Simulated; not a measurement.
Molecular dynamics, with input and output: C2H7InO (part 1 of 3)

The run: molecular dynamics of C2H7InO, SMILES C[CH2][InH][OH]. Method and program: RKS PBE/def2-SVP.

The geometry comes from this level: PBE0-D4/def2-TZVP. Figures and captions count atoms from 1; the log counts them from 0 in places.

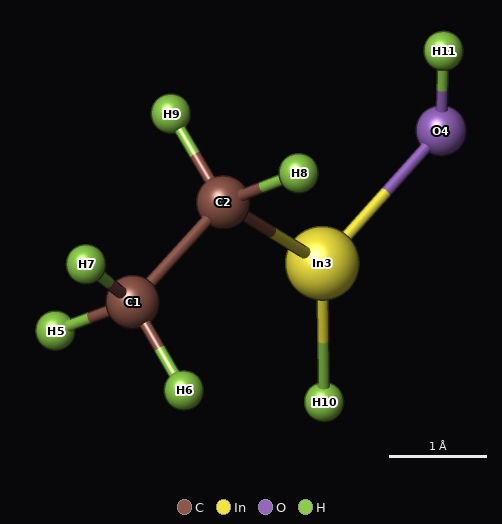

**Figure 1.** The starting structure (ball-and-stick view, seen at a tilt; atoms are numbered from 1 in the order of the input). Sticks mark near contacts.

## Input
```yaml
crystal:
  periodic: [false, false, false]
  atoms:
    - {symbol: C, position_ang: [-1.486025, 0.619028, 0.684000]}
    - {symbol: C, position_ang: [-0.518537, -0.416842, 0.127761]}
    - {symbol: In, position_ang: [1.409491, 0.336927, -0.483754]}
    - {symbol: O, position_ang: [2.657187, -1.045544, -1.215994]}
    - {symbol: H, position_ang: [-1.086524, 1.116151, 1.571565]}
    - {symbol: H, position_ang: [-1.711059, 1.401176, -0.045440]}
    - {symbol: H, position_ang: [-2.439389, 0.163662, 0.971928]}
    - {symbol: H, position_ang: [-0.942212, -0.920612, -0.746418]}
    - {symbol: H, position_ang: [-0.321317, -1.204150, 0.861721]}
    - {symbol: H, position_ang: [2.153919, 1.879674, -0.494442]}
    - {symbol: H, position_ang: [2.284465, -1.929441, -1.230918]}
basis:
  gaussian: {orbitals: def2-SVP}
hamiltonian: {xc: {name: PBE}}
md: {timestep: 0.5 fs, n_steps: 50, ensemble: nve, temperature: 500, initial_velocities: maxwell_boltzmann, seed: 281}
```

Run as:
```bash
dft run in.yaml --threads 4 --pin off --events-out ev --progress --plain --max-ram 10444MiB
```

## The program's output
```
Functional definition: PBE
  name "PBE"
  cite "Perdew, Burke & Ernzerhof, Phys. Rev. Lett. 77, 3865 (1996) doi:10.1103/PhysRevLett.77.3865"
  parent pbe
  parameter kappa = 0.804
  parameter beta = 0.06672455060314922
  exchange = pbe_x(kappa = kappa, mu = beta*pi^2/3)
  correlation = pbe_c(beta = beta)
1181 factors; their error is unknown
mean field evaluation 1: about -9382.8923 eV, gradient 8.7e1 eV
mean field evaluation 2: about -9272.8546 eV, gradient 2.0e2 eV
mean field evaluation 4: about -9399.5062 eV, gradient 1.5e1 eV
mean field evaluation 8: about -9400.1914 eV, gradient 1.8e-1 eV
mean field evaluation 16: about -9400.1551 eV, gradient 1.5e-3 eV
mean field -9400.15506239 eV, -345.4493268891 hartree, gradient 5.4e-5 eV, S^2 0.000000; 0 other end points of the search recorded, 0 dependent functions left out
the calculation of the forces begins
reference -9400.15511048 eV, -345.4493286563 hartree; 24, 24 occupied and 79, 79 virtual orbitals, 1181 factors
md step     0: t =     0.00 fs  T =   500.0 K  F+E_penalty+E_count = -9400.15506239 eV  E_kin = 0.581670 eV  conserved = -9399.57339240 eV  (28 SCF iters)
these checks for a lower state are left out or cut short: starts, cluster_reference, orbital_swaps, neighbouring_geometries, increment
1181 factors; their error is unknown
mean field -9400.14992783 eV, -345.4491381973 hartree, gradient 8.0e-6 eV, S^2 0.000000; 0 other end points of the search recorded, 0 dependent functions left out
the calculation of the forces begins
reference -9400.14997591 eV, -345.4491399642 hartree; 24, 24 occupied and 79, 79 virtual orbitals, 1181 factors
md step     1: t =     0.50 fs  T =   495.5 K  F+E_penalty+E_count = -9400.14992783 eV  E_kin = 0.576471 eV  conserved = -9399.57345704 eV  (32 SCF iters)
[... from here on the SCF iterations and repeated set-up lines of each step are left out, up to the last step ...]
md step     2: t =     1.00 fs  T =   483.9 K  F+E_penalty+E_count = -9400.13642830 eV  E_kin = 0.562962 eV  conserved = -9399.57346667 eV  (32 SCF iters)
md step     3: t =     1.50 fs  T =   465.2 K  F+E_penalty+E_count = -9400.11458734 eV  E_kin = 0.541180 eV  conserved = -9399.57340773 eV  (32 SCF iters)
md step     4: t =     2.00 fs  T =   440.3 K  F+E_penalty+E_count = -9400.08548365 eV  E_kin = 0.512184 eV  conserved = -9399.57329988 eV  (32 SCF iters)
md step     5: t =     2.50 fs  T =   410.7 K  F+E_penalty+E_count = -9400.05096794 eV  E_kin = 0.477796 eV  conserved = -9399.57317165 eV  (31 SCF iters)
md step     6: t =     3.00 fs  T =   378.4 K  F+E_penalty+E_count = -9400.01322849 eV  E_kin = 0.440189 eV  conserved = -9399.57303911 eV  (32 SCF iters)
md step     7: t =     3.50 fs  T =   345.2 K  F+E_penalty+E_count = -9399.97451355 eV  E_kin = 0.401607 eV  conserved = -9399.57290658 eV  (32 SCF iters)
md step     8: t =     4.00 fs  T =   313.1 K  F+E_penalty+E_count = -9399.93701116 eV  E_kin = 0.364228 eV  conserved = -9399.57278331 eV  (31 SCF iters)
md step     9: t =     4.50 fs  T =   283.7 K  F+E_penalty+E_count = -9399.90267973 eV  E_kin = 0.329989 eV  conserved = -9399.57269071 eV  (32 SCF iters)
md step    10: t =     5.00 fs  T =   258.1 K  F+E_penalty+E_count = -9399.87292357 eV  E_kin = 0.300269 eV  conserved = -9399.57265436 eV  (32 SCF iters)
md step    11: t =     5.50 fs  T =   236.9 K  F+E_penalty+E_count = -9399.84823413 eV  E_kin = 0.275549 eV  conserved = -9399.57268555 eV  (32 SCF iters)
md step    12: t =     6.00 fs  T =   219.4 K  F+E_penalty+E_count = -9399.82805840 eV  E_kin = 0.255290 eV  conserved = -9399.57276885 eV  (32 SCF iters)
md step    13: t =     6.50 fs  T =   204.8 K  F+E_penalty+E_count = -9399.81108450 eV  E_kin = 0.238224 eV  conserved = -9399.57286066 eV  (32 SCF iters)
md step    14: t =     7.00 fs  T =   191.7 K  F+E_penalty+E_count = -9399.79592829 eV  E_kin = 0.223020 eV  conserved = -9399.57290823 eV  (32 SCF iters)
md step    15: t =     7.50 fs  T =   179.7 K  F+E_penalty+E_count = -9399.78193681 eV  E_kin = 0.209059 eV  conserved = -9399.57287799 eV  (32 SCF iters)
md step    16: t =     8.00 fs  T =   169.3 K  F+E_penalty+E_count = -9399.76968080 eV  E_kin = 0.196903 eV  conserved = -9399.57277784 eV  (32 SCF iters)
md step    17: t =     8.50 fs  T =   161.7 K  F+E_penalty+E_count = -9399.76080450 eV  E_kin = 0.188147 eV  conserved = -9399.57265764 eV  (29 SCF iters)
md step    18: t =     9.00 fs  T =   158.7 K  F+E_penalty+E_count = -9399.75724618 eV  E_kin = 0.184663 eV  conserved = -9399.57258294 eV  (32 SCF iters)
md step    19: t =     9.50 fs  T =   161.3 K  F+E_penalty+E_count = -9399.76023541 eV  E_kin = 0.187638 eV  conserved = -9399.57259781 eV  (32 SCF iters)
md step    20: t =    10.00 fs  T =   169.3 K  F+E_penalty+E_count = -9399.76962352 eV  E_kin = 0.196922 eV  conserved = -9399.57270139 eV  (32 SCF iters)
md step    21: t =    10.50 fs  T =   181.4 K  F+E_penalty+E_count = -9399.78390299 eV  E_kin = 0.211054 eV  conserved = -9399.57284889 eV  (32 SCF iters)
md step    22: t =    11.00 fs  T =   195.9 K  F+E_penalty+E_count = -9399.80089118 eV  E_kin = 0.227915 eV  conserved = -9399.57297636 eV  (32 SCF iters)
md step    23: t =    11.50 fs  T =   211.2 K  F+E_penalty+E_count = -9399.81869726 eV  E_kin = 0.245660 eV  conserved = -9399.57303683 eV  (32 SCF iters)
md step    24: t =    12.00 fs  T =   226.4 K  F+E_penalty+E_count = -9399.83641955 eV  E_kin = 0.263389 eV  conserved = -9399.57303014 eV  (32 SCF iters)
md step    25: t =    12.50 fs  T =   241.7 K  F+E_penalty+E_count = -9399.85413579 eV  E_kin = 0.281131 eV  conserved = -9399.57300445 eV  (32 SCF iters)
md step    26: t =    13.00 fs  T =   257.2 K  F+E_penalty+E_count = -9399.87218471 eV  E_kin = 0.299163 eV  conserved = -9399.57302123 eV  (32 SCF iters)
md step    27: t =    13.50 fs  T =   272.6 K  F+E_penalty+E_count = -9399.89026290 eV  E_kin = 0.317156 eV  conserved = -9399.57310664 eV  (32 SCF iters)
md step    28: t =    14.00 fs  T =   286.9 K  F+E_penalty+E_count = -9399.90703956 eV  E_kin = 0.333809 eV  conserved = -9399.57323057 eV  (32 SCF iters)
md step    29: t =    14.50 fs  T =   298.5 K  F+E_penalty+E_count = -9399.92060616 eV  E_kin = 0.347279 eV  conserved = -9399.57332719 eV  (32 SCF iters)
md step    30: t =    15.00 fs  T =   306.1 K  F+E_penalty+E_count = -9399.92946645 eV  E_kin = 0.356129 eV  conserved = -9399.57333737 eV  (32 SCF iters)
md step    31: t =    15.50 fs  T =   309.6 K  F+E_penalty+E_count = -9399.93343965 eV  E_kin = 0.360199 eV  conserved = -9399.57324092 eV  (32 SCF iters)
md step    32: t =    16.00 fs  T =   310.2 K  F+E_penalty+E_count = -9399.93397266 eV  E_kin = 0.360905 eV  conserved = -9399.57306769 eV  (31 SCF iters)
md step    33: t =    16.50 fs  T =   310.1 K  F+E_penalty+E_count = -9399.93368876 eV  E_kin = 0.360803 eV  conserved = -9399.57288612 eV  (32 SCF iters)
md step    34: t =    17.00 fs  T =   311.6 K  F+E_penalty+E_count = -9399.93533037 eV  E_kin = 0.362552 eV  conserved = -9399.57277803 eV  (32 SCF iters)
md step    35: t =    17.50 fs  T =   316.1 K  F+E_penalty+E_count = -9399.94050413 eV  E_kin = 0.367703 eV  conserved = -9399.57280114 eV  (32 SCF iters)
md step    36: t =    18.00 fs  T =   323.1 K  F+E_penalty+E_count = -9399.94880787 eV  E_kin = 0.375853 eV  conserved = -9399.57295523 eV  (29 SCF iters)
md step    37: t =    18.50 fs  T =   330.7 K  F+E_penalty+E_count = -9399.95784383 eV  E_kin = 0.384668 eV  conserved = -9399.57317577 eV  (32 SCF iters)
md step    38: t =    19.00 fs  T =   336.0 K  F+E_penalty+E_count = -9399.96420700 eV  E_kin = 0.390843 eV  conserved = -9399.57336398 eV  (32 SCF iters)
md step    39: t =    19.50 fs  T =   336.6 K  F+E_penalty+E_count = -9399.96499332 eV  E_kin = 0.391557 eV  conserved = -9399.57343626 eV  (32 SCF iters)
md step    40: t =    20.00 fs  T =   331.6 K  F+E_penalty+E_count = -9399.95908226 eV  E_kin = 0.385719 eV  conserved = -9399.57336299 eV  (32 SCF iters)
md step    41: t =    20.50 fs  T =   321.9 K  F+E_penalty+E_count = -9399.94760304 eV  E_kin = 0.374426 eV  conserved = -9399.57317665 eV  (32 SCF iters)
md step    42: t =    21.00 fs  T =   309.9 K  F+E_penalty+E_count = -9399.93344848 eV  E_kin = 0.360498 eV  conserved = -9399.57295030 eV  (32 SCF iters)
md step    43: t =    21.50 fs  T =   298.6 K  F+E_penalty+E_count = -9399.92015595 eV  E_kin = 0.347395 eV  conserved = -9399.57276061 eV  (32 SCF iters)
md step    44: t =    22.00 fs  T =   290.6 K  F+E_penalty+E_count = -9399.91070813 eV  E_kin = 0.338050 eV  conserved = -9399.57265786 eV  (32 SCF iters)
md step    45: t =    22.50 fs  T =   287.2 K  F+E_penalty+E_count = -9399.90672103 eV  E_kin = 0.334065 eV  conserved = -9399.57265600 eV  (32 SCF iters)
md step    46: t =    23.00 fs  T =   288.3 K  F+E_penalty+E_count = -9399.90818416 eV  E_kin = 0.335440 eV  conserved = -9399.57274383 eV  (32 SCF iters)
md step    47: t =    23.50 fs  T =   292.9 K  F+E_penalty+E_count = -9399.91362150 eV  E_kin = 0.340724 eV  conserved = -9399.57289770 eV  (32 SCF iters)
md step    48: t =    24.00 fs  T =   298.6 K  F+E_penalty+E_count = -9399.92049212 eV  E_kin = 0.347410 eV  conserved = -9399.57308212 eV  (32 SCF iters)
md step    49: t =    24.50 fs  T =   303.1 K  F+E_penalty+E_count = -9399.92580141 eV  E_kin = 0.352557 eV  conserved = -9399.57324394 eV  (32 SCF iters)
these checks for a lower state are left out or cut short: starts, cluster_reference, orbital_swaps, neighbouring_geometries, increment
1181 factors; their error is unknown
mean field -9399.92696008 eV, -345.4409442836 hartree, gradient 9.8e-6 eV, S^2 0.000000; 0 other end points of the search recorded, 0 dependent functions left out
the calculation of the forces begins
reference -9399.92700882 eV, -345.4409460749 hartree; 24, 24 occupied and 79, 79 virtual orbitals, 1181 factors
1181 factors; their error is unknown
mean field evaluation 416: about -9390.1261 eV, gradient 6.2e1 eV
mean field -9399.92696008 eV, -345.4409442836 hartree, gradient 1.6e-5 eV, S^2 0.000000; 1 other end points of the search recorded, 0 dependent functions left out
the calculation of the forces begins
reference -9399.92700882 eV, -345.4409460749 hartree; 24, 24 occupied and 79, 79 virtual orbitals, 1181 factors
md step    50: t =    25.00 fs  T =   304.0 K  F+E_penalty+E_count = -9399.92696008 eV  E_kin = 0.353637 eV  conserved = -9399.57332317 eV  (29 SCF iters)
```

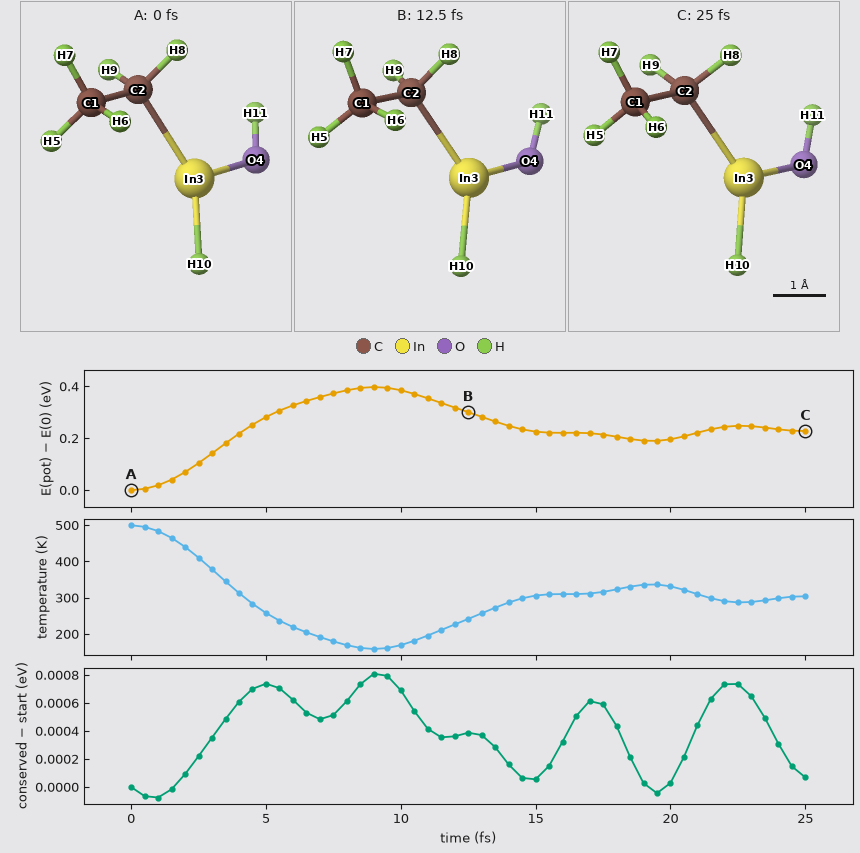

**Figure 2.** Frames of the molecular dynamics (ball-and-stick, seen at a tilt) above the curves, on which the letters mark them. The trajectory kept here has 51 frames over 25 fs. The temperature starts at 500 K, ranges from 159 to 500 K and averages 303 K over the second half. The potential energy ends 0.228 eV above its first value. The conserved quantity stays within 0.00088 eV. After an unweighted best fit of the last frame on the first, the root-mean-square displacement is 0.13 Å, and H9 has moved furthest (0.21 Å).

```
Total energy: -9399.92700882 eV, -345.4409460749 hartree
Atom 0 at    -1.545685     0.645217     0.757093 Å, force    -0.339815    -0.436348    -0.597001 eV/Å
Atom 1 at    -0.560472    -0.360422     0.141238 Å, force    -0.596447    -0.451015    -0.542237 eV/Å
Atom 2 at     1.402160     0.329036    -0.501535 Å, force     0.786135    -0.314331     0.569206 eV/Å
Atom 3 at     2.801757    -1.062124    -1.177633 Å, force    -0.526441     0.757779     0.117225 eV/Å
Atom 4 at    -1.116387     0.963780     1.696477 Å, force     0.265326     0.413631     0.924217 eV/Å
Atom 5 at    -1.758163     1.569380     0.193823 Å, force    -0.033617     0.032444    -0.327726 eV/Å
Atom 6 at    -2.519807     0.151321     1.020210 Å, force     0.247261     0.203151    -0.242841 eV/Å
Atom 7 at    -0.841332    -0.844462    -0.844777 Å, force    -0.552490     0.260653     0.708552 eV/Å
Atom 8 at    -0.544863    -1.169445     0.905988 Å, force     0.670523    -0.233990    -0.395826 eV/Å
Atom 9 at     2.195621     1.841824    -0.245045 Å, force     0.095927     0.213710    -0.141117 eV/Å
Atom 10 at     2.273804    -1.828267    -1.453668 Å, force    -0.016361    -0.445685    -0.072453 eV/Å
Dipole moment:    -0.596712    -0.057234     0.030519 e Å
```

## Trajectory as extended XYZ (Å, eV, eV/Å), 51 frames, from step=0 to step=50
```
11
Properties=species:S:1:pos:R:3:forces:R:3 step=0 time_fs=0.0 energy=-9400.15506 temperature=500.0
C    -1.4860    0.6190    0.6840    0.2374  -0.2225  -0.1305
C    -0.5185   -0.4168    0.1278   -0.1494   0.3275   0.1144
In    1.4095    0.3369   -0.4838   -0.2191   0.2824   0.1362
O     2.6572   -1.0455   -1.2160    0.8275   0.3237  -0.2623
H    -1.0865    1.1162    1.5716    0.1795   0.2662   0.4610
H    -1.7111    1.4012   -0.0454   -0.1369   0.4108  -0.3585
H    -2.4394    0.1637    0.9719   -0.4987  -0.2104   0.1556
H    -0.9422   -0.9206   -0.7464   -0.1886  -0.2660  -0.4603
H    -0.3213   -1.2042    0.8617    0.1301  -0.4116   0.3642
H     2.1539    1.8797   -0.4944    0.1538   0.2275  -0.0187
H     2.2845   -1.9294   -1.2309   -0.3354  -0.7278  -0.0012
11
Properties=species:S:1:pos:R:3:forces:R:3 step=1 time_fs=0.5 energy=-9400.14993 temperature=495.5
C    -1.4863    0.6199    0.6856    0.0486  -0.4741  -0.2506
C    -0.5165   -0.4129    0.1297   -0.2562   0.1007  -0.1375
In    1.4091    0.3366   -0.4841   -0.2208   0.2238   0.0963
O     2.6589   -1.0460   -1.2147    0.7856   0.2409  -0.2540
H    -1.1022    1.1191    1.5673    0.3186   0.3949   0.7432
H    -1.7022    1.3999   -0.0474   -0.1901   0.4143  -0.3844
H    -2.4406    0.1535    0.9682   -0.3978  -0.1097   0.1016
H    -0.9630   -0.9100   -0.7483   -0.0028  -0.1582  -0.2492
H    -0.2999   -1.2158    0.8457    0.0286  -0.3042   0.3522
H     2.1445    1.8788   -0.4833    0.1908   0.2738  -0.0223
H     2.2949   -1.9356   -1.2417   -0.3046  -0.6021   0.0046
11
Properties=species:S:1:pos:R:3:forces:R:3 step=2 time_fs=1.0 energy=-9400.13643 temperature=483.9
C    -1.4865    0.6207    0.6871   -0.1499  -0.6729  -0.3446
C    -0.5145   -0.4090    0.1317   -0.3592  -0.1714  -0.3629
In    1.4087    0.3364   -0.4844   -0.2163   0.1750   0.0558
O     2.6608   -1.0465   -1.2134    0.7098   0.0657  -0.2525
H    -1.1171    1.1230    1.5648    0.4248   0.4940   0.9664
H    -1.6938    1.3995   -0.0502   -0.2316   0.3817  -0.3745
H    -2.4428    0.1431    0.9648   -0.2695   0.0061   0.0425
H    -0.9838   -0.8997   -0.7507    0.1964  -0.0509  -0.0265
H    -0.2784   -1.2282    0.8306   -0.0876  -0.1546   0.3041
H     2.1356    1.8786   -0.4722    0.2230   0.3115  -0.0250
H     2.3046   -1.9433   -1.2526   -0.2401  -0.3843   0.0173
11
Properties=species:S:1:pos:R:3:forces:R:3 step=3 time_fs=1.5 energy=-9400.11459 temperature=465.2
C    -1.4868    0.6213    0.6885   -0.3317  -0.7948  -0.3881
C    -0.5125   -0.4051    0.1335   -0.4489  -0.4643  -0.5527
In    1.4084    0.3361   -0.4847   -0.2047   0.1375   0.0152
O     2.6627   -1.0469   -1.2122    0.6156  -0.1672  -0.2590
H    -1.1310    1.1281    1.5647    0.4878   0.5456   1.0996
H    -1.6859    1.4001   -0.0539   -0.2615   0.3160  -0.3292
H    -2.4457    0.1327    0.9614   -0.1291   0.1289  -0.0160
H    -1.0042   -0.8896   -0.7532    0.3958   0.0439   0.1846
H    -0.2571   -1.2410    0.8161   -0.2152   0.0244   0.2342
H     2.1272    1.8791   -0.4612    0.2496   0.3389  -0.0271
H     2.3137   -1.9518   -1.2633   -0.1577  -0.1089   0.0384
11
Properties=species:S:1:pos:R:3:forces:R:3 step=4 time_fs=2.0 energy=-9400.08548 temperature=440.3
C    -1.4871    0.6218    0.6899   -0.4762  -0.8253  -0.3627
C    -0.5107   -0.4013    0.1353   -0.5193  -0.7539  -0.7042
In    1.4080    0.3358   -0.4850   -0.1852   0.1125  -0.0246
O     2.6648   -1.0474   -1.2110    0.5184  -0.4180  -0.2724
H    -1.1438    1.1345    1.5672    0.5032   0.5375   1.1227
H    -1.6787    1.4015   -0.0585   -0.2812   0.2233  -0.2526
H    -2.4488    0.1226    0.9580    0.0094   0.2502  -0.0691
H    -1.0236   -0.8794   -0.7552    0.5838   0.1182   0.3672
H    -0.2364   -1.2537    0.8023   -0.3491   0.2169   0.1576
H     2.1194    1.8805   -0.4503    0.2698   0.3544  -0.0287
H     2.3225   -1.9606   -1.2740   -0.0735   0.1841   0.0668
11
Properties=species:S:1:pos:R:3:forces:R:3 step=5 time_fs=2.5 energy=-9400.05097 temperature=410.7
C    -1.4875    0.6222    0.6912   -0.5724  -0.7627  -0.2623
C    -0.5090   -0.3977    0.1369   -0.5681  -1.0192  -0.8190
In    1.4076    0.3355   -0.4853   -0.1575   0.1003  -0.0631
O     2.6669   -1.0479   -1.2099    0.4310  -0.6493  -0.2899
H    -1.1553    1.1422    1.5723    0.4744   0.4665   1.0326
H    -1.6721    1.4034   -0.0636   -0.2926   0.1125  -0.1517
H    -2.4520    0.1132    0.9545    0.1344   0.3625  -0.1132
H    -1.0416   -0.8688   -0.7564    0.7510   0.1677   0.5100
H    -0.2164   -1.2659    0.7888   -0.4829   0.4069   0.0872
H     2.1122    1.8827   -0.4394    0.2834   0.3572  -0.0303
H     2.3310   -1.9690   -1.2846   -0.0005   0.4575   0.0997
11
Properties=species:S:1:pos:R:3:forces:R:3 step=6 time_fs=3.0 energy=-9400.01323 temperature=378.4
C    -1.4880    0.6223    0.6925   -0.6179  -0.6186  -0.0956
C    -0.5073   -0.3942    0.1383   -0.5957  -1.2439  -0.8998
In    1.4072    0.3352   -0.4856   -0.1213   0.1009  -0.0998
O     2.6691   -1.0485   -1.2088    0.3619  -0.8315  -0.3074
H    -1.1657    1.1510    1.5800    0.4111   0.3398   0.8438
H    -1.6663    1.4055   -0.0691   -0.2979  -0.0064  -0.0356
H    -2.4548    0.1045    0.9506    0.2371   0.4598  -0.1460
H    -1.0578   -0.8579   -0.7563    0.8906   0.1910   0.6066
H    -0.1977   -1.2771    0.7755   -0.6104   0.5801   0.0327
H     2.1057    1.8857   -0.4285    0.2903   0.3470  -0.0321
H     2.3396   -1.9763   -1.2949    0.0521   0.6818   0.1333
```

The run behind this (11 atoms in its input) took 31 s (wall time) on 4 threads of Intel Xeon Platinum 8559C. The host was shared, so the time is rough. The program was a development build.
